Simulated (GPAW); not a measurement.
The F K edge of atom 3 in ScOF (P4/nmm), with 4 Sc at 2.37 Å (distorted tetrahedral, site symmetry -4m2), was computed in 2 ways: full core hole (charged cell) and no core hole. Program and functional: GPAW, LDA, Gaussian full width 0.9 eV up to 4 eV, rising linearly to 3.5 eV at 25 eV; cells of 6 and 12 atoms (the run without a hole in the smaller).

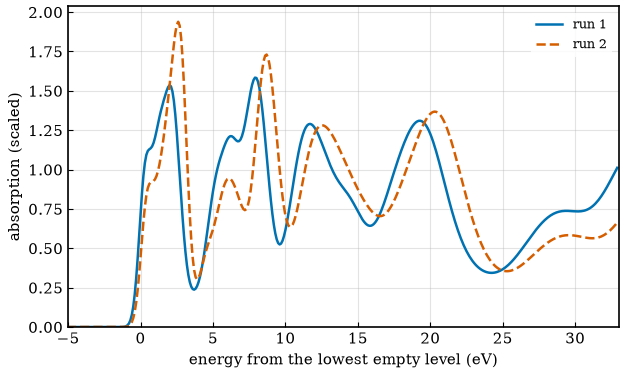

Each run is counted from its own lowest empty level or Fermi level and scaled to a mean of 1 over its first 20 eV.

Which run is which?

Run 1: full core hole (charged cell) (area from −2 to 6 eV 5.8, main maxima 2.0 eV (1.54), 7.9 eV (1.58), 11.7 eV (1.29) and 19.3 eV (1.31)). Run 2: no core hole (area from −2 to 6 eV 5.8, main maxima 2.6 eV (1.94), 8.7 eV (1.73), 12.5 eV (1.28) and 20.3 eV (1.37)). With each curve scaled to its own mean, the area from −2 to 6 eV with the hole is 5.8 against 5.8, and the centre of weight from −1 to 20 eV moves by -0.0 eV (first and strongest maxima below 20 eV: 2.6 eV (1.94), 8.7 eV (1.73) and 12.5 eV (1.28) without the hole, 2.0 eV (1.54), 7.9 eV (1.58) and 19.3 eV (1.31) with it); the shape changes all the same, by 31 % r.m.s.

Run times and hardware (GPAW, LDA, ScOF, cutoff 500 eV), all on 4 MPI ranks of Intel Xeon 6975P-C (Granite Rapids), shared host:

| run | atoms | k-mesh | spectrum's k-mesh | empty bands | core hole | wall time |
| --- | --- | --- | --- | --- | --- | --- |
| SCF | 6 | 7×7×5 | – | – | – | 10 s |
| core-level spectrum | 6 | 7×7×5 | 6×6×5 | 54 | – | 19 s |
| core-level spectrum | 12 | 4×4×4 | 5×5×5 | 104 | FCH | 73 s |

[Hosts, paths, dates, database ids (printed as entryN), source tags and the programs' standing remarks are cut or masked in the printed files.]

[Lists of maxima count a maximum above −3 eV only where it reaches 4 % of the highest in the window and stands out from its surroundings by 2 % of it (1.5 % where it reaches 55 %); shoulders and weaker maxima are passed over, and of the rest the first, up to two pre-edge ones and the few strongest are named.]
